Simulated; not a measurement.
# Single-point calculation of Sr2Al

System: Sr2Al (3 atoms in the cell).
Method: DFT PBE, scalar-relativistic, plane waves, PAW, no spin polarisation.

The structure was made by a generator, so it may or may not be a known phase. Figures and captions count atoms from 1; the log counts them from 0 in places.

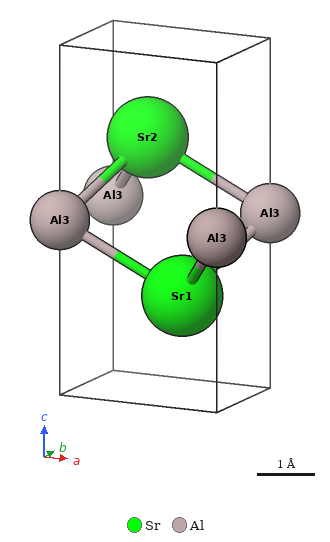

**Figure 1.** The structure as given in the input (ball-and-stick view of the cell of the calculation, seen slightly off an axis; atoms are numbered from 1 in the order of the input).

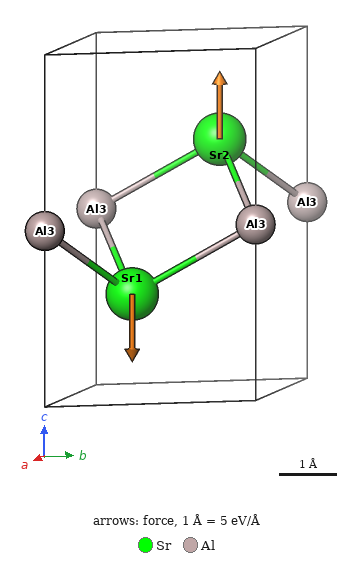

**Figure 2.** Forces on the atoms as orange arrows (ball-and-stick view of the cell of the calculation, seen slightly off an axis; atoms are numbered from 1 in the order of the input). The largest act on Sr1, Sr2 (6.07 eV/Å). The geometry is not a stationary point of this energy.

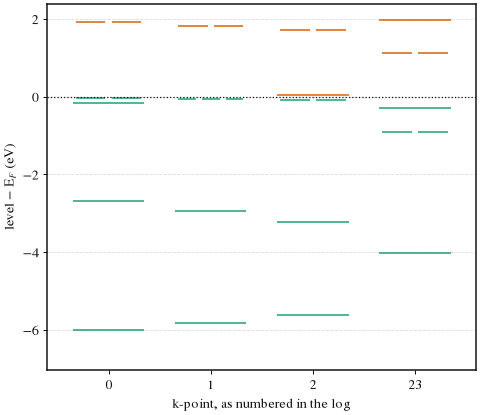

**Figure 3.** Kohn–Sham levels near the Fermi level (dotted) at the few k-points that the log prints; levels within 0.02 eV of each other stand side by side. The system is metallic on the full mesh.

The input that produced these results follows, with the program's output.

Input file:
```yaml
crystal:
  lattice:
    - [3.85624226, 0.0, 0.0]
    - [-1.92812113, 3.33960376, 0.0]
    - [0.0, 0.0, 6.2116324]
  atoms:
    - { symbol: Sr, position: [0.66666667, 0.33333333, 0.29370743] }
    - { symbol: Sr, position: [0.33333333, 0.66666667, 0.70629257] }
    - { symbol: Al, position: [0.0, 0.0, 0.5] }
basis:
  ecutwfc: 420
kpoints:
  mp_grid: { grid: [6, 6, 4] }
hamiltonian:
  xc: pbe
scf:
  occupations: { method: gaussian, width: 0.1 }
  lower_state_search: "off"
output:
  forces: true
  stress: true
  eigenvalues: true
```

Run as:
```bash
dft run input.yaml --threads 1 --pin off --max-ram 2560MiB --backend cpu --events-out ev --progress --plain --runs-dir out
```

What the program printed:
```
Engine: dft, aarch64-unknown-linux-gnu
Pseudopotentials: kind: paw
Pseudopotential: Sr, paw, valence charge 10, recommended cutoff 420 eV (normal), Sr.paw
Pseudopotential: Al, paw, valence charge 3, recommended cutoff 420 eV (normal), Al.paw
Functional definition: PBE
  parameter kappa = 0.804
  parameter beta = 0.06672455060314922
  exchange = pbe_x(kappa = kappa, mu = beta*pi^2/3)
  correlation = pbe_c(beta = beta)
Crystal: 3 atoms, lattice volume = 79.995 Å³
Basis set: ecut = 420 eV, 1557 PW (Γ), exchange–correlation on 54×54×90 points (8 copies of the dense FFT grid, shifted against one another)
Bands: 16, of which v1, the nominal top of the filled ones, is band 12 counted from 1 (11 counted from 0)
Symmetry: 12 space group operations
Space group: P-3m1 (ITA 164), of the structure as read, at distance tolerance 4.3e-5 Å
k-points: 24 of 144
Non-local potential: Sr, projectors of the file, l = 0: 3, l = 1: 2, l = 2: 2
Non-local potential: Al, projectors of the file, l = 0: 2, l = 1: 2, l = 2: 1
PAW form: soft (Blöchl's): semilocal exchange-correlation on the pseudo side does not see the compensation charge
PAW one-centre angular grid: Sr, 110 points (default); XC on 64 Gauss nodes
PAW one-centre angular grid: Al, 110 points (default); XC on 64 Gauss nodes
Initial density: superposition of atomic densities (neutral atoms: chi_scale 0, normalization atom), corrected by the library's trained network
Initial wavefunctions: pseudopotential atomic-orbital guess
Functional: x = pbe(κ = 0.804, μ = 0.2195149727645171), c = pbe(β = 0.06672455060314922)
SCF iter   1: F=—  HF=-7619.581783 eV  |F-HF|=—  |Δ(HF+E_count)|=         —  Δρ=7.49e-3  dr2=8.01e-2  ethr=1.77e-3  ⟨swp⟩=8.9  Hψ=2900  notcnv=0
preconditioner: auto → Kerker (q_TF=auto, 2.217 Å⁻¹)  [metal: Δε(μ)=0.026 eV  Ē_g=13.177 eV  σ=0.100 eV  W_gap=0.14  n_scr=22 (ndim 8)  ℏωp=18.1 eV  f_vac=0.000  D(μ)=5.37/eV (n_scr^D=54)]
SCF iter   2: F=—  HF=-7619.571370 eV  |F-HF|=—  |Δ(HF+E_count)|=   1.04e-2  Δρ=4.44e-3  dr2=3.28e-2  ethr=3.48e-4  ⟨swp⟩=1.0  Hψ=577  notcnv=0
SCF iter   3: F=—  HF=-7619.566140 eV  |F-HF|=—  |Δ(HF+E_count)|=   5.23e-3  Δρ=6.74e-4  dr2=5.80e-4  ethr=1.42e-4  ⟨swp⟩=2.0  Hψ=473  notcnv=0
SCF iter   4: F=—  HF=-7619.566141 eV  |F-HF|=—  |Δ(HF+E_count)|=   7.43e-7  Δρ=3.20e-4  dr2=1.70e-4  ethr=2.52e-6  ⟨swp⟩=2.2  Hψ=590  notcnv=0
SCF iter   5: F=—  HF=-7619.566169 eV  |F-HF|=—  |Δ(HF+E_count)|=   2.82e-5  Δρ=9.36e-5  dr2=1.70e-5  ethr=7.40e-7  ⟨swp⟩=1.8  Hψ=424  notcnv=0
SCF iter   6: F=—  HF=-7619.566120 eV  |F-HF|=—  |Δ(HF+E_count)|=   4.88e-5  Δρ=2.61e-5  dr2=7.93e-7  ethr=7.37e-8  ⟨swp⟩=2.7  Hψ=600  notcnv=0
SCF iter   7: F=-7619.566121 eV  HF=-7619.566121 eV  |F-HF|=2.65e-8  |Δ(HF+E_count)|=   1.60e-7  Δρ=5.86e-6  dr2=7.24e-8  ethr=4.35e-10  ⟨swp⟩=7.3  Hψ=2098  notcnv=0
SCF 1 converged in 7 iterations: F = -7619.566121 eV  dr2 = 7.24e-8
  greatest PAW one-centre occupation: 0.988 electrons in one spin orbital (limit 2), on the Sr atom at site 1 (counted from 0), in its partial waves of l = 0
SCF converged after 7 iterations
Free energy (F): -7619.566121 eV
Harris-Foulkes:  -7619.566121 eV  (|F-HF|=2.65e-8)
Internal energy: -7619.539406 eV  (E = F + TS)
E sigma→0 (E₀):  -7619.552763 eV
Entropy (-TS):   -0.026715 eV (-8.905 meV/atom)
Fermi energy:    9.052171 eV
--- Per-component energies (eV) ---
  E_band       = -153.606362
  E_kinetic    = 534.037362
  E_local      = -1449.149997  (includes V_loc(G=0)·N_el)
  E_nonlocal   = 420.561357
  E_hartree    = 393.930825
  E_xc         = -392.403197
  E_vxc        = -361.126869  (∫ρ·V_xc dr)
  E_paw        = -5858.228790  (= ΣΔE_a)
  E_vpaw       = -85.794324  (= ΣTr[D̂ρ^β])
  E_aug_tail   = -0.000006  (compensation charges beyond the density's cutoff)
  E_ewald      = -1268.286961
  E_smearing   = -0.026715  (= −TS)
  E_closure    = -0.000000  (closes the sum)
  Σ components = -7619.566121   (vs F -7619.566121, Δ=0.00e0)
--- Forces (eV/Å), atoms counted from 1 ---
  atom   1  Sr     0.00000000     0.00000000    -6.07163009
  atom   2  Sr    -0.00000000    -0.00000000     6.07163009
  atom   3  Al    -0.00000000    -0.00000000     0.00000000
  max |Σ_I F_I| component: 8.88e-16 eV/Å
--- Stress (GPa, compression-positive) ---
       37.789437      -0.000000      -0.000000
       -0.000000      37.789437       0.000000
       -0.000000      -0.000000      31.632180
  P = ⅓ Tr σ = 35.7370 GPa (357.370 kbar)
--- Band table (eV; the first three rows and the last of 24) ---
  k-point 0: bands = ["-26.0064", "-25.8414", "-8.7743", "-8.0858", "-8.0858", "-7.8928", "-7.8928", "-7.7534", "3.0473", "6.3565", "8.8945", "9.0189", "9.0189", "10.9664", "10.9664", "11.8560"]
  k-point 1: bands = ["-26.0027", "-25.8452", "-8.7248", "-8.0814", "-8.0814", "-7.8974", "-7.8974", "-7.8173", "3.2251", "6.1027", "8.9828", "8.9876", "8.9876", "10.8674", "10.8674", "11.6955"]
  k-point 2: bands = ["-25.9989", "-25.8492", "-8.6675", "-8.0768", "-8.0768", "-7.9021", "-7.9021", "-7.8889", "3.4353", "5.8174", "8.9585", "8.9585", "9.0961", "10.7735", "10.7735", "11.4929"]
  k-point 23: bands = ["-25.8698", "-25.8698", "-8.6811", "-8.6190", "-8.6190", "-8.1964", "-7.8926", "-7.8926", "5.0309", "8.1350", "8.1350", "8.7542", "10.1625", "10.1625", "11.0324", "11.6380"]
```

Results in brief:

| quantity | value |
| --- | --- |
| outcome | converged |
| space group (tolerance 0.01 Å) | P-3m1 (164) |
| electrons treated | 23 |
| free energy | −7619.5661 eV |
| Fermi energy | 9.052 eV |
| gap on the k-point mesh | none (metallic) |
| pressure | 35.74 GPa |
| largest force (length of the vector) | 6.072 eV/Å |
| hardware | 1 thread of Arm Neoverse V1, 24 GiB of memory available, shared host |
| wall time | 2 s |
| peak memory | 0.31 GiB |

The cell is under a pressure of 36 GPa at this level, so it is not at its equilibrium volume.
